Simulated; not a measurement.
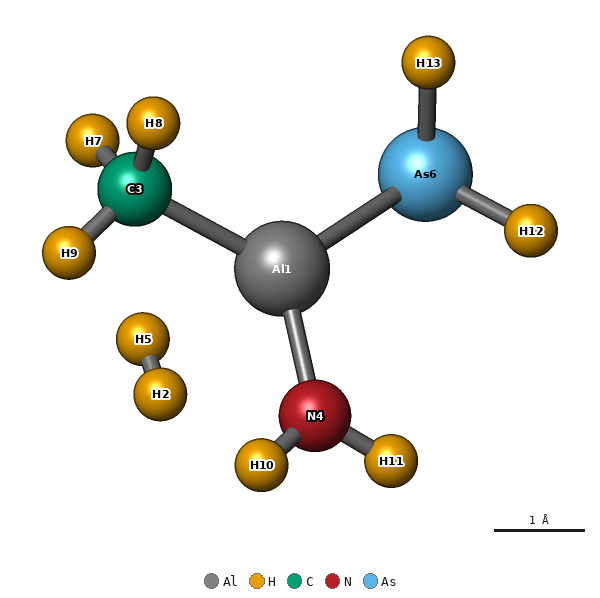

Figure 1. The structure as given in the input (ball-and-stick view, seen at a tilt; atoms are numbered from 1 in the order of the input). Sticks mark near contacts.

## Single-point calculation of CH₉AlAsN

The run: single-point calculation of CH₉AlAsN. Method and program: RKS PBE0-D4/def2-TZVPP.

The geometry is the product side of a reaction. The reaction was set up to form Al1–As6 and H2–H5 and to break Al1–H2 and H5–As6 (atoms counted from 1 in the order of the input); sticks are drawn by distance alone. The geometry comes from this level: PBE0-D4/def2-TZVP.

### The input
```yaml
crystal:
  periodic: [false, false, false]
  atoms:
    - {symbol: Al, position_ang: [0.132997, -0.210480, 0.187398]}
    - {symbol: H, position_ang: [-2.156360, 1.086338, -0.724022]}
    - {symbol: C, position_ang: [1.251221, 1.310909, -0.299203]}
    - {symbol: N, position_ang: [-0.763742, -0.199989, 1.715466]}
    - {symbol: H, position_ang: [-1.927058, 1.114559, -1.436331]}
    - {symbol: As, position_ang: [-0.125679, -2.159595, -1.256261]}
    - {symbol: H, position_ang: [1.150437, 1.559283, -1.359697]}
    - {symbol: H, position_ang: [2.308666, 1.087083, -0.125419]}
    - {symbol: H, position_ang: [1.004150, 2.204605, 0.280565]}
    - {symbol: H, position_ang: [-0.765300, 0.559924, 2.377029]}
    - {symbol: H, position_ang: [-1.316754, -0.965280, 2.065224]}
    - {symbol: H, position_ang: [-0.181145, -3.094816, -0.054886]}
    - {symbol: H, position_ang: [1.388569, -2.292643, -1.369863]}
basis:
  gaussian: {orbitals: def2-TZVPP}
hamiltonian: {xc: pbe0, dispersion: d4}
output: {orbitals: {seedname: orbitals}}
```

Machine: 8 threads of AMD EPYC, 23 GiB of memory available, shared host.

Command:
```bash
dft run in.yaml --threads 8 --pin off --events-out ev --progress --plain --max-ram 19148MiB
```

### What the program printed
```
Functional definition: PBE0
  name "PBE0"
  cite "Adamo & Barone, J. Chem. Phys. 110, 6158 (1999) doi:10.1063/1.478522"
  cite "Perdew, Burke & Ernzerhof, Phys. Rev. Lett. 77, 3865 (1996) doi:10.1103/PhysRevLett.77.3865"
  parent pbe
  parameter a = 0.25
  parameter kappa = 0.804
  parameter beta = 0.06672455060314922
  exchange = (1 - a)*pbe_x(kappa = kappa, mu = beta*pi^2/3) + a*exact_x
  correlation = pbe_c(beta = beta)
1589 factors; their error is unknown
mean field evaluation 1: about -70087.7293 eV, gradient 7.9e1 eV
mean field evaluation 2: about -70070.5270 eV, gradient 1.1e2 eV
mean field evaluation 4: about -70100.3044 eV, gradient 8.2e0 eV
mean field evaluation 8: about -70100.4503 eV, gradient 1.5e-1 eV
mean field evaluation 16: about -70100.7060 eV, gradient 2.4e-4 eV
mean field -70100.70599435 eV, -2576.1534293272 hartree, gradient 8.0e-5 eV, S^2 0.000000; 0 other end points of the search recorded, 0 dependent functions left out
reference -70100.70603169 eV, -2576.1534306996 hartree; 34, 34 occupied and 244, 244 virtual orbitals, 1589 factors
Total energy: -70100.92606009 eV, -2576.1615165940 hartree
```

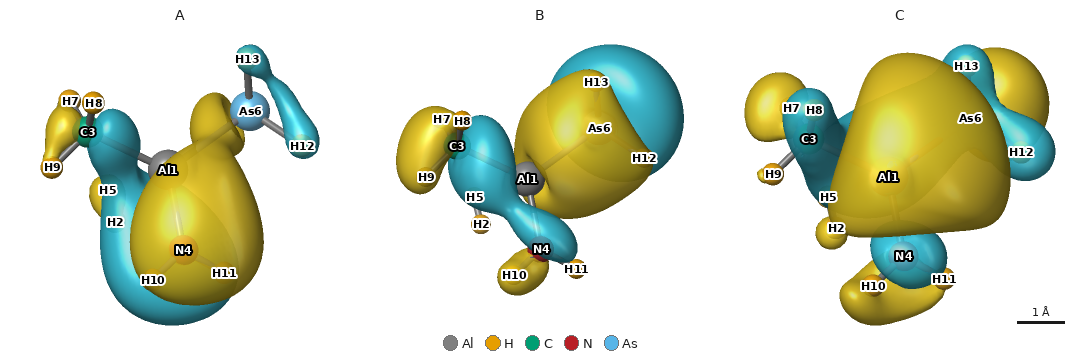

Figure 2. Three frontier orbitals at ±0.06 Å⁻³ᐟ² (yellow and cyan are the two phases). A is the HOMO−1 (−7.40 eV). B is the HOMO (−6.78 eV). C is the LUMO (0.01 eV). Its weight (Hirshfeld) is mainly on Al1 (50 %), As6 (15 %) and N4 (10 %). The HOMO–LUMO gap is 6.79 eV between the orbital energies.

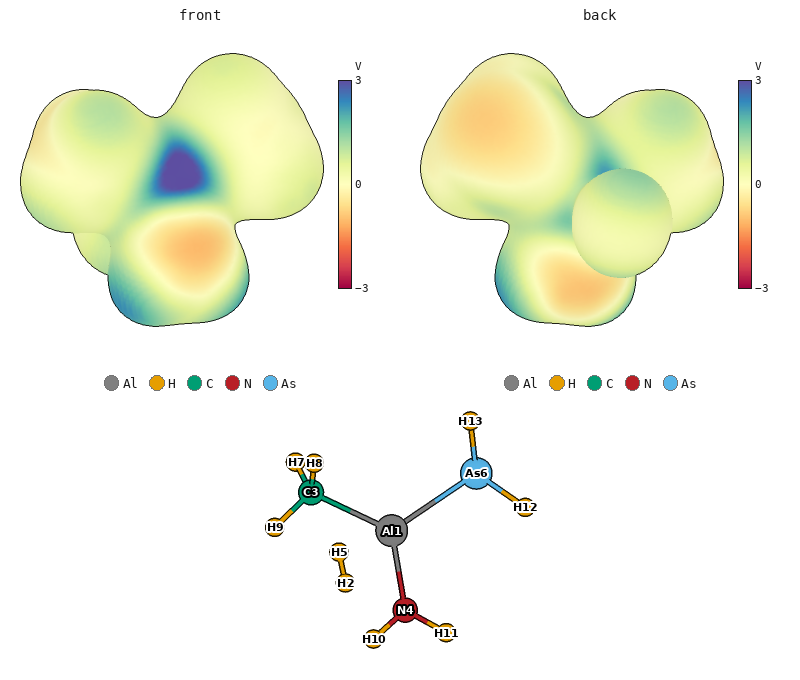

Figure 3. The electrostatic potential painted on the density surface at 0.004 e/bohr³, seen face on and from behind; the colour scale runs from red (negative) to blue (positive). The bare structure is drawn below in the same view.

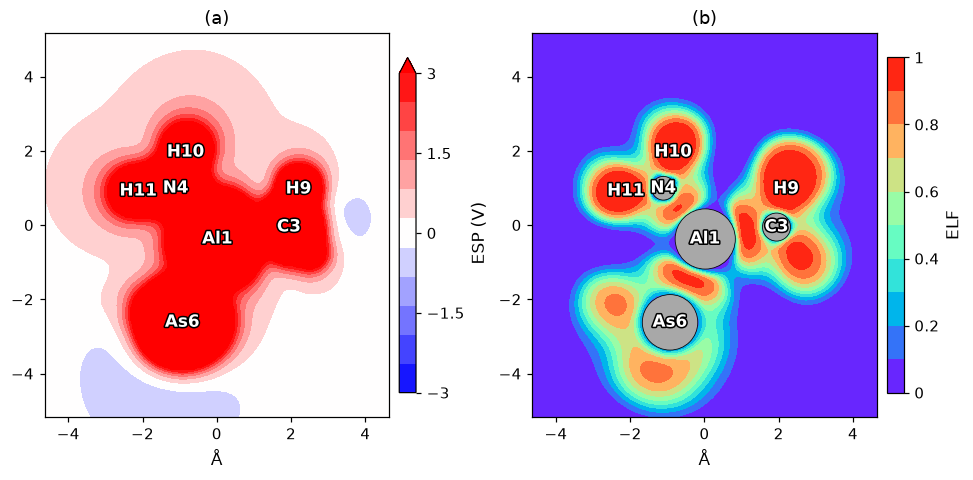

Figure 4. (a) electrostatic potential; (b) electron localisation function on the plane of atoms H10, N4 and H11. Grey discs, where drawn, cover atomic cores. Al–N (1.77 Å): the ELF peaks at about 0.90 in the valence shell of N, 0.7 Å from its nucleus, and is about 0.65 at the midpoint. N–H (1.01 Å): the ELF climbs to about 1 towards the hydrogen, as it does in any bond to H (a covalent bond by its length).

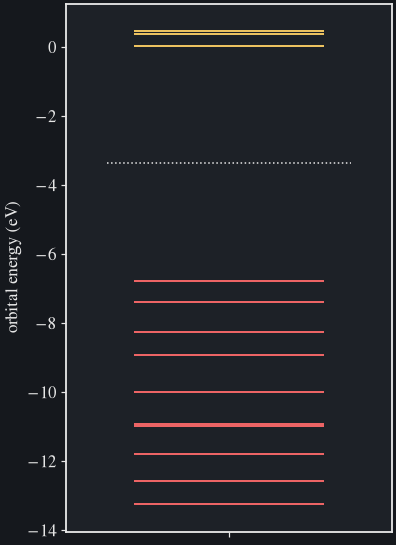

Figure 5. Orbital energies near the frontier; the dotted line parts filled from empty levels, and levels within 0.02 eV of each other stand side by side. Highest filled −6.78 eV, lowest empty 0.01 eV, 6.79 eV apart.

### Results in brief

| quantity | value |
| --- | --- |
| outcome | converged |
| total energy | −70100.9261 eV |
| mean-field energy | −70100.7060 eV |
| dispersion energy | −0.2200 eV |
| SCF solution under orbital rotations | stable |
| HOMO | −6.78 eV |
| LUMO | 0.01 eV |
| wall time | 2 s (CPU time 13 s) |
| peak memory | 0.86 GiB |
